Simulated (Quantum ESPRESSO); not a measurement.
# BeSe: deformation potentials from strained cells

What does a small strain do to the gap and valleys of BeSe? The cell was relaxed beforehand at this level; its volume lies 0.9 % over that of the starting entry.

Program: Quantum ESPRESSO 7.5. Level of theory: DFT LDA, scalar-relativistic, plane waves, GBRV ultrasoft pseudopotentials. Results are calculated unless marked as measured.

The database entry behind the starting cell differs from later determinations by our own check (about 1.3 % short), so it need not match the best structure at ambient conditions.

### Step 1. Set-up

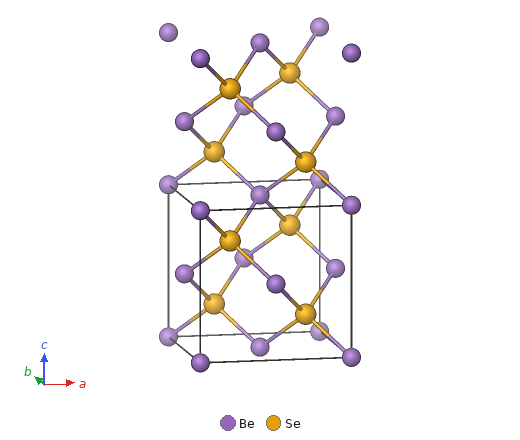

The starting structure, seen slightly off an axis (beryllium purple, selenium orange). 1×1×2 cells are drawn. This picture shows the conventional cell, with its axes. Bonds to atoms that aren't drawn are left out. Some periodic images of atoms are drawn too.

### Step 2. Ground state

The self-consistent density of the unstrained cell, on which its band runs build.

Contents of scf.in:

```
&control
   calculation = 'scf'
   prefix = 'x'
   outdir = './tmp'
   pseudo_dir = './pseudo'
   tprnfor = .true.
   tstress = .true.
/
&system
   ibrav = 0
   nat = 2
   ntyp = 2
   ecutwfc = 45.0
   ecutrho = 270.0
   occupations = 'fixed'
   nbnd = 7
/
&electrons
   conv_thr = 1.0d-12
   mixing_beta = 0.7
   electron_maxstep = 100
/
ATOMIC_SPECIES
 Be      9.0122  Be.upf
 Se     78.9710  Se.upf
CELL_PARAMETERS angstrom
     0.000000000    2.542290231    2.542290231
     2.542290231    0.000000000    2.542290231
     2.542290231    2.542290231    0.000000000
ATOMIC_POSITIONS crystal
 Be     0.000000000   0.000000000   0.000000000
 Se     0.250000000   0.250000000   0.250000000
K_POINTS automatic
 8 8 8 0 0 0
```

The run is started by

```
$ OMP_NUM_THREADS=1 mpirun -n 4 pw.x -nk 4 -in scf.in > scf.out
```

The log of the run:

```text
Program PWSCF v.7.5

     This program is part of the open-source Quantum ESPRESSO suite
     for quantum simulation of materials; please cite
         "P. Giannozzi et al., J. Phys.:Condens. Matter 21 395502 (2009);
         "P. Giannozzi et al., J. Phys.:Condens. Matter 29 465901 (2017);
         "P. Giannozzi et al., J. Chem. Phys. 152 154105 (2020);
     in publications or presentations arising from this work. More details at

     Message from routine setup:
[...]
Total force =     0.000000     Total SCF correction =     0.000000

     Computing stress (Cartesian axis) and pressure

          total   stress  (Ry/bohr**3)                   (kbar)     P=        0.04
   0.00000025   0.00000000   0.00000000            0.04        0.00        0.00
   0.00000000   0.00000025   0.00000000            0.00        0.04        0.00
   0.00000000   0.00000000   0.00000025            0.00        0.00        0.04

     Writing all to output data dir ./tmp/x.save/ :
     XML data file, charge density, pseudopotentials, collected wavefunctions

   JOB DONE.
[key lines of the parts left out:]
!    total energy              =     -71.30279524 Ry
convergence has been achieved in   8 iterations
```

Wall time 2.9 s (4 MPI ranks of Arm Neoverse V1, shared host); peak memory 0.08 GiB; 11 s of CPU time.

Numbers from this step:

```yaml
free_energy: -970.1240 eV
energy_per_atom: -485.0620 eV
volume_per_atom: 16.43 Å³
pressure: 0.004 GPa
gap_on_the_ground_state_mesh: 2.392 eV
```

At this level the gap is 2.39 eV on the k-mesh of the self-consistent run, which can miss the band edges.

### Step 3. Effective masses

The curvature is taken from levels at small steps around each extremum, in 13 directions and at two step lengths.

Contents of bands.in:

```
&control
  verbosity = 'high'
   calculation = 'bands'
   prefix = 'x'
   outdir = './tmp'
   pseudo_dir = './pseudo'
/
&system
  nbnd = 13
   ibrav = 0
   nat = 2
   ntyp = 2
   ecutwfc = 45.0
   ecutrho = 270.0
   occupations = 'fixed'
/
&electrons
  diago_full_acc = .true.
  diago_thr_init = 1.0d-9
   conv_thr = 1.0d-12
   mixing_beta = 0.7
   electron_maxstep = 100
/
ATOMIC_SPECIES
 Be      9.0122  Be.upf
 Se     78.9710  Se.upf
CELL_PARAMETERS angstrom
     0.000000000    2.542290231    2.542290231
     2.542290231    0.000000000    2.542290231
     2.542290231    2.542290231    0.000000000
ATOMIC_POSITIONS crystal
 Be     0.000000000   0.000000000   0.000000000
 Se     0.250000000   0.250000000   0.250000000
K_POINTS crystal
 106
   0.000000000 -0.500000000 -0.500000000 1
   0.000000000 -0.483815278 -0.483815278 1
   0.016184722 -0.500000000 -0.483815278 1
   0.016184722 -0.483815278 -0.500000000 1
   0.011444327 -0.488555673 -0.477111346 1
  -0.011444327 -0.488555673 -0.500000000 1
   0.011444327 -0.477111346 -0.488555673 1
  -0.011444327 -0.500000000 -0.488555673 1
      [... 98 more points cut here ...]
```

The run is started by

```
$ OMP_NUM_THREADS=1 mpirun -n 4 pw.x -nk 4 -in bands.in > bands.out
```

The log of the run:

```text
[banner, memory and clock lines left out]
Program PWSCF v.7.5

     Atomic positions and unit cell read from directory:
     ./tmp/x.save/

     Message from routine setup:
     using ibrav=0 with symmetry is DISCOURAGED, use correct ibrav instead

     G-vector sticks info

     bravais-lattice index     =            0
     lattice parameter (alat)  =       6.7942  a.u.
     unit-cell volume          =     221.7696 (a.u.)^3
     number of atoms/cell      =            2
     number of atomic types    =            2
     number of electrons       =        10.00
[...]
k =-0.7071 0.0229-0.0000 (  1126 PWs)   bands (ev):

   -92.2813  -6.5683   0.3538   2.7899   2.7910   8.0117   9.7550  17.4294
    17.4419  20.4248  20.4294  22.0964  22.2116

          k =-0.7071 0.0000 0.0229 (  1126 PWs)   bands (ev):

   -92.2813  -6.5683   0.3538   2.7899   2.7910   8.0117   9.7550  17.4294
    17.4419  20.4248  20.4294  22.0964  22.2116

     [... levels at further points cut ...]
          k = 0.0099-0.0099-0.0099 (  1139 PWs)   bands (ev):

   -92.2814  -8.4703   5.5731   5.5932   5.5932  10.0286  10.5436  10.5436
    10.5531  17.6585  18.2882  18.2882  20.1251

     XML data file, pseudopotentials, collected wavefunctions
```

Wall time 9.6 s (4 MPI ranks); peak memory 0.09 GiB; 38 s of CPU time.

This step gave:

* gap: 2.392 eV
* least direct gap at the extrema: 4.423 eV

Principal masses from central differences at 0.008 and 0.03 1/Å; none where several bands meet, where no mass tensor could be fitted or where the gap at the point is too small for a parabola; 0.04 and 0.08 1/Å away from Γ, extrapolated to zero step, since the plane-wave count jumps with k. Band extrema:

```
      band  point  k1    k2    k3  valleys in the zone  degeneracy  E - E_VBM (eV)  direct gap there (eV)  m1 (m_e)  m2 (m_e)  m3 (m_e)  DOS mass of one valley (m_e)  conductivity mass (m_e)  non-parabolicity (1/eV)
conduction      X   0  -0.5  -0.5                    3           1           2.392                  5.188     0.257     0.257     0.832                          0.38                    0.334                        -
   valence      Γ   0     0     0                    1           3               0                  4.423         -         -         -                             -                        -                        -
```

The refined gap is 2.392 eV, within a few meV of the value on the ground-state mesh. The valence top is threefold here, which spin–orbit coupling would split.

### Step 4. Ground state of the strained cell: uniform, +1 %

Uniform scaling of the cell gives the volume potentials and the stiffness against it.

The cell differs from the one that the last finished run ended in (a 3.595 → 3.631 Å, b 3.595 → 3.631 Å, c 3.595 → 3.631 Å).

scf.in, as its differences from that of step 2:

```diff
@@ -18,3 +18,3 @@
 &electrons
-   conv_thr = 1.0d-12
+   conv_thr = 1.0d-10
    mixing_beta = 0.7
@@ -26,5 +26,5 @@
 CELL_PARAMETERS angstrom
-     0.000000000    2.542290231    2.542290231
-     2.542290231    0.000000000    2.542290231
-     2.542290231    2.542290231    0.000000000
+     0.000000000    2.567713133    2.567713133
+     2.567713133    0.000000000    2.567713133
+     2.567713133    2.567713133    0.000000000
 ATOMIC_POSITIONS crystal
@@ -33,2 +33,2 @@
 K_POINTS automatic
- 8 8 8 0 0 0
+ 6 6 6 0 0 0
```

The run is started by

```
$ OMP_NUM_THREADS=1 mpirun -n 4 pw.x -nk 4 -in scf.in > scf.out
```

The log of the run:

```text
[banner, memory and clock lines left out]
Program PWSCF v.7.5

     Message from routine setup:
     using ibrav=0 with symmetry is DISCOURAGED, use correct ibrav instead

     G-vector sticks info

     bravais-lattice index     =            0
     lattice parameter (alat)  =       6.8622  a.u.
     unit-cell volume          =     228.4894 (a.u.)^3
     number of atoms/cell      =            2
     number of atomic types    =            2
     number of electrons       =        10.00
[...]
atom    2 type  2   force =     0.00000000    0.00000000    0.00000000

     Total force =     0.000000     Total SCF correction =     0.000000

     Computing stress (Cartesian axis) and pressure

          total   stress  (Ry/bohr**3)                   (kbar)     P=      -23.26
  -0.00015815   0.00000000  -0.00000000          -23.26        0.00       -0.00
   0.00000000  -0.00015815   0.00000000            0.00      -23.26        0.00
   0.00000000  -0.00000000  -0.00015815            0.00       -0.00      -23.26

     XML data file, charge density, pseudopotentials, collected wavefunctions
[key lines of the parts left out:]
!    total energy              =     -71.30194824 Ry
convergence has been achieved in   7 iterations
```

It took 2.1 s on 4 MPI ranks; peak memory 0.25 GiB; 8.2 s of CPU time.

A gap read on the k-mesh alone can miss the band edges.

### Step 5. Strained cell: uniform, +1 %

The levels at the band extrema in this cell.

Contents of bands.in:

```
&control
  verbosity = 'high'
   calculation = 'bands'
   prefix = 'x'
   outdir = './tmp'
   pseudo_dir = './pseudo'
/
&system
  nbnd = 13
   ibrav = 0
   nat = 2
   ntyp = 2
   ecutwfc = 45.0
   ecutrho = 270.0
   occupations = 'fixed'
/
&electrons
  diago_full_acc = .true.
  diago_thr_init = 1.0d-9
   conv_thr = 1.0d-10
   mixing_beta = 0.7
   electron_maxstep = 100
/
ATOMIC_SPECIES
 Be      9.0122  Be.upf
 Se     78.9710  Se.upf
CELL_PARAMETERS angstrom
     0.000000000    2.567713133    2.567713133
     2.567713133    0.000000000    2.567713133
     2.567713133    2.567713133    0.000000000
ATOMIC_POSITIONS crystal
 Be     0.000000000   0.000000000   0.000000000
 Se     0.250000000   0.250000000   0.250000000
K_POINTS crystal
 4
   0.000000000  0.500000000  0.500000000 1
   0.500000000  0.000000000  0.500000000 1
   0.500000000  0.500000000  0.000000000 1
   0.000000000  0.000000000  0.000000000 1
```

The run is started by

```
$ OMP_NUM_THREADS=1 mpirun -n 4 pw.x -nk 4 -in bands.in > bands.out
```

The log of the run:

```text
[banner, memory and clock lines left out]
Program PWSCF v.7.5

     Atomic positions and unit cell read from directory:
     ./tmp/x.save/

     Message from routine setup:
     using ibrav=0 with symmetry is DISCOURAGED, use correct ibrav instead

     G-vector sticks info

     bravais-lattice index     =            0
     lattice parameter (alat)  =       6.8622  a.u.
     unit-cell volume          =     228.4894 (a.u.)^3
     number of atoms/cell      =            2
     number of atomic types    =            2
     number of electrons       =        10.00
[...]
16.8657  19.7394  19.8482  21.6350  21.6350

          k = 0.0000 0.7071 0.0000 (  1162 PWs)   bands (ev):

   -92.7041  -6.8234   0.1586   2.5607   2.5607   7.7024   9.4021  16.8657
    16.8657  19.7394  19.8482  21.6350  21.6350

          k = 0.0000 0.0000 0.7071 (  1162 PWs)   bands (ev):

   -92.7041  -6.8234   0.1586   2.5607   2.5607   7.7024   9.4021  16.8657
    16.8657  19.7394  19.8482  21.6350  21.6350

          k = 0.0000 0.0000 0.0000 (  1211 PWs)   bands (ev):

   -92.7042  -8.6235   5.2486   5.2486   5.2486   9.4494  10.1941  10.1941
    10.1941  17.1375  17.8754  17.8754  19.6723

     XML data file, pseudopotentials, collected wavefunctions
```

It took 1.3 s on 4 MPI ranks; peak memory 0.25 GiB; 4.7 s of CPU time.

From the highest filled level of the list; bands 1 to 5 are filled. Levels at the listed points:

```
 k1   k2   k3  band 3 (eV)  band 4 (eV)  band 5 (eV)  band 6 (eV)  band 7 (eV)  band 8 (eV)
  0  0.5  0.5        -5.09       -2.688       -2.688        2.454        4.154        11.62
0.5    0  0.5        -5.09       -2.688       -2.688        2.454        4.154        11.62
0.5  0.5    0        -5.09       -2.688       -2.688        2.454        4.154        11.62
  0    0    0            0            0            0        4.201        4.946        4.946
```

### Step 6. Ground state of the strained cell: uniform, -1 %

The same strain reversed: the difference of the two runs gives the linear term.

The cell differs from the one that the last finished run ended in (a 3.631 → 3.559 Å, b 3.631 → 3.559 Å, c 3.631 → 3.559 Å).

scf.in, as its differences from that of step 4:

```diff
@@ -26,5 +26,5 @@
 CELL_PARAMETERS angstrom
-     0.000000000    2.567713133    2.567713133
-     2.567713133    0.000000000    2.567713133
-     2.567713133    2.567713133    0.000000000
+     0.000000000    2.516867329    2.516867329
+     2.516867329    0.000000000    2.516867329
+     2.516867329    2.516867329    0.000000000
 ATOMIC_POSITIONS crystal
```

The run is started by

```
$ OMP_NUM_THREADS=1 mpirun -n 4 pw.x -nk 4 -in scf.in > scf.out
```

The log of the run:

```text
[banner, memory and clock lines left out]
Program PWSCF v.7.5

     Message from routine setup:
     using ibrav=0 with symmetry is DISCOURAGED, use correct ibrav instead

     G-vector sticks info

     bravais-lattice index     =            0
     lattice parameter (alat)  =       6.7263  a.u.
     unit-cell volume          =     215.1828 (a.u.)^3
     number of atoms/cell      =            2
     number of atomic types    =            2
     number of electrons       =        10.00
[...]
atom    2 type  2   force =     0.00000000    0.00000000   -0.00000000

     Total force =     0.000000     Total SCF correction =     0.000000

     Computing stress (Cartesian axis) and pressure

          total   stress  (Ry/bohr**3)                   (kbar)     P=       27.38
   0.00018613   0.00000000   0.00000000           27.38        0.00        0.00
  -0.00000000   0.00018613   0.00000000           -0.00       27.38        0.00
   0.00000000   0.00000000   0.00018613            0.00        0.00       27.38

     XML data file, charge density, pseudopotentials, collected wavefunctions
[key lines of the parts left out:]
!    total energy              =     -71.30183690 Ry
convergence has been achieved in   8 iterations
```

The job ended after 2.2 s (4 MPI ranks; peak memory 0.25 GiB).

The run ends at a pressure of 2.74 GPa.

### Step 7. Strained cell: uniform, -1 %

bands.in, as its differences from that of step 5:

```diff
@@ -27,5 +27,5 @@
 CELL_PARAMETERS angstrom
-     0.000000000    2.567713133    2.567713133
-     2.567713133    0.000000000    2.567713133
-     2.567713133    2.567713133    0.000000000
+     0.000000000    2.516867329    2.516867329
+     2.516867329    0.000000000    2.516867329
+     2.516867329    2.516867329    0.000000000
 ATOMIC_POSITIONS crystal
```

The run is started by

```
$ OMP_NUM_THREADS=1 mpirun -n 4 pw.x -nk 4 -in bands.in > bands.out
```

The log of the run:

```text
[banner, memory and clock lines left out]
Program PWSCF v.7.5

     Atomic positions and unit cell read from directory:
     ./tmp/x.save/

     Message from routine setup:
     using ibrav=0 with symmetry is DISCOURAGED, use correct ibrav instead

     G-vector sticks info

     bravais-lattice index     =            0
     lattice parameter (alat)  =       6.7263  a.u.
     unit-cell volume          =     215.1828 (a.u.)^3
     number of atoms/cell      =            2
     number of atomic types    =            2
     number of electrons       =        10.00
[...]
18.0772  21.1285  21.2409  22.7558  22.7558

          k = 0.0000 0.7071 0.0000 (  1106 PWs)   bands (ev):

   -91.8493  -6.2987   0.5515   3.0526   3.0526   8.2847  10.0808  18.0772
    18.0772  21.1285  21.2409  22.7558  22.7558

          k = 0.0000 0.0000 0.7071 (  1106 PWs)   bands (ev):

   -91.8493  -6.2987   0.5515   3.0526   3.0526   8.2847  10.0808  18.0772
    18.0772  21.1285  21.2409  22.7558  22.7558

          k = 0.0000 0.0000 0.0000 (  1067 PWs)   bands (ev):

   -91.8493  -8.3120   5.9639   5.9639   5.9639  10.6154  10.8953  10.8953
    10.8953  18.1921  18.7775  18.7775  20.6064

     XML data file, pseudopotentials, collected wavefunctions
```

Run time: 1.2 s. Hardware: 4 MPI ranks; peak memory 0.25 GiB.

From the highest filled level of the list; bands 1 to 5 are filled. Levels at the listed points:

```
 k1   k2   k3  band 3 (eV)  band 4 (eV)  band 5 (eV)  band 6 (eV)  band 7 (eV)  band 8 (eV)
  0  0.5  0.5       -5.412       -2.911       -2.911        2.321        4.117        12.11
0.5    0  0.5       -5.412       -2.911       -2.911        2.321        4.117        12.11
0.5  0.5    0       -5.412       -2.911       -2.911        2.321        4.117        12.11
  0    0    0            0            0            0        4.652        4.931        4.931
```

### Step 8. Ground state of the strained cell: along z, +1 %

A stretch along z lowers the symmetry: it can split degenerate edges and shift valleys on the z axis against those on x and y.

The cell differs from the one that the last finished run ended in (a 3.559 → 3.613 Å, b 3.559 → 3.613 Å, c 3.559 → 3.595 Å, γ 60.0 → 59.7°).

scf.in, as its differences from that of step 6:

```diff
@@ -26,5 +26,5 @@
 CELL_PARAMETERS angstrom
-     0.000000000    2.516867329    2.516867329
-     2.516867329    0.000000000    2.516867329
-     2.516867329    2.516867329    0.000000000
+     0.000000000    2.542290231    2.567713133
+     2.542290231    0.000000000    2.567713133
+     2.542290231    2.542290231    0.000000000
 ATOMIC_POSITIONS crystal
```

The run is started by

```
$ OMP_NUM_THREADS=1 mpirun -n 4 pw.x -nk 4 -in scf.in > scf.out
```

The log of the run:

```text
[banner, memory and clock lines left out]
Program PWSCF v.7.5

     Message from routine setup:
     using ibrav=0 with symmetry is DISCOURAGED, use correct ibrav instead

     G-vector sticks info

     bravais-lattice index     =            0
     lattice parameter (alat)  =       6.8283  a.u.
     unit-cell volume          =     223.9873 (a.u.)^3
     number of atoms/cell      =            2
     number of atomic types    =            2
     number of electrons       =        10.00
[...]
atom    2 type  2   force =     0.00000000    0.00000000    0.00000000

     Total force =     0.000000     Total SCF correction =     0.000000

     Computing stress (Cartesian axis) and pressure

          total   stress  (Ry/bohr**3)                   (kbar)     P=       -7.76
  -0.00003413  -0.00000000  -0.00000000           -5.02       -0.00       -0.00
  -0.00000000  -0.00003413   0.00000000           -0.00       -5.02        0.00
   0.00000000  -0.00000000  -0.00008995            0.00       -0.00      -13.23

     XML data file, charge density, pseudopotentials, collected wavefunctions
[key lines of the parts left out:]
!    total energy              =     -71.30237398 Ry
convergence has been achieved in   7 iterations
```

The job ended after 2.8 s (4 MPI ranks; peak memory 0.25 GiB).

The run ends at a pressure of -0.78 GPa.

### Step 9. Strained cell: along z, +1 %

bands.in, as its differences from that of step 7:

```diff
@@ -27,5 +27,5 @@
 CELL_PARAMETERS angstrom
-     0.000000000    2.516867329    2.516867329
-     2.516867329    0.000000000    2.516867329
-     2.516867329    2.516867329    0.000000000
+     0.000000000    2.542290231    2.567713133
+     2.542290231    0.000000000    2.567713133
+     2.542290231    2.542290231    0.000000000
 ATOMIC_POSITIONS crystal
```

The run is started by

```
$ OMP_NUM_THREADS=1 mpirun -n 4 pw.x -nk 4 -in bands.in > bands.out
```

The log of the run:

```text
[banner, memory and clock lines left out]
Program PWSCF v.7.5

     Atomic positions and unit cell read from directory:
     ./tmp/x.save/

     Message from routine setup:
     using ibrav=0 with symmetry is DISCOURAGED, use correct ibrav instead

     G-vector sticks info

     bravais-lattice index     =            0
     lattice parameter (alat)  =       6.8283  a.u.
     unit-cell volume          =     223.9873 (a.u.)^3
     number of atoms/cell      =            2
     number of atomic types    =            2
     number of electrons       =        10.00
[...]
17.2631  20.2566  20.2703  21.9852  22.0029

          k = 0.0000 0.7107 0.0000 (  1150 PWs)   bands (ev):

   -92.4238  -6.6386   0.3083   2.6874   2.7034   7.8691   9.5927  17.2575
    17.2631  20.2566  20.2703  21.9852  22.0029

          k = 0.0000 0.0000 0.7036 (  1138 PWs)   bands (ev):

   -92.4237  -6.6794   0.2429   2.7726   2.7726   7.9401   9.6883  17.2524
    17.2524  20.1601  20.2343  22.0225  22.0225

          k = 0.0000 0.0000 0.0000 (  1139 PWs)   bands (ev):

   -92.4238  -8.5213   5.4434   5.4997   5.4997   9.8281  10.4172  10.4172
    10.4372  17.4826  18.0471  18.2888  19.7883

     XML data file, pseudopotentials, collected wavefunctions
```

Run time: 1.2 s. Hardware: 4 MPI ranks; peak memory 0.25 GiB.

From the highest filled level of the list; bands 1 to 5 are filled. Levels at the listed points:

```
 k1   k2   k3  band 3 (eV)  band 4 (eV)  band 5 (eV)  band 6 (eV)  band 7 (eV)  band 8 (eV)
  0  0.5  0.5       -5.191       -2.812       -2.796        2.369        4.093        11.76
0.5    0  0.5       -5.191       -2.812       -2.796        2.369        4.093        11.76
0.5  0.5    0       -5.257       -2.727       -2.727         2.44        4.189        11.75
  0    0    0      -0.0562            0            0        4.328        4.918        4.918
```

(Part 1 of 2 ends here.)

[Launcher and loader lines and one remark on files are left out of these logs.]

[Logs are printed without paths, hosts, clocks, repeated set-up lines and the standing remarks that a program may print on its own settings, such as how far it seeks lower states.]

[Hosts, paths, dates, database ids (printed as entryN), source tags and the programs' standing remarks are cut or masked in the printed files.]
